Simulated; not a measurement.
# Neighbours in SrHfO₃, shell by shell

SrHfO₃ in the cubic space group Pm3̄m, with a = 4.068 Å. The picture shows the structure after relaxing cell and atoms with LDA.

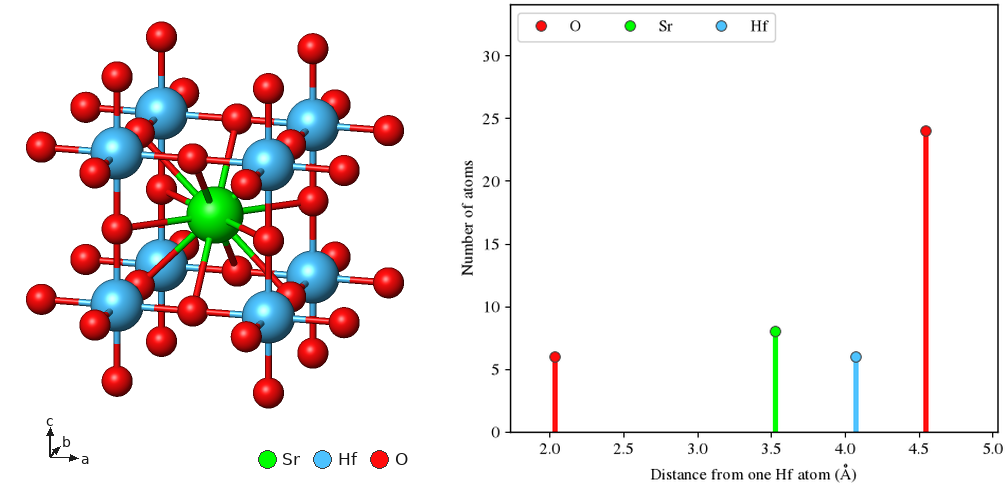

Counting outward from one Hf, the atoms come in shells: 6 O at 2.03 Å, 8 Sr at 3.52 Å, 6 Hf at 4.07 Å and 24 O at 4.55 Å. These are the distances at which a pair distribution function of the crystal peaks. The nearest other Hf atoms lie 4.07 Å away, 2.00 times as far as the first shell.

```
distance (Å)  element  atoms
       2.034        O      6
       3.523       Sr      8
       4.068       Hf      6
       4.548        O     24
```

The run (cell relaxation, LDA, SrHfO3, 5 atoms, k-mesh 6×6×6, cutoff 420 eV) took 6.5 s on 4 threads of Arm Neoverse V1, shared host.
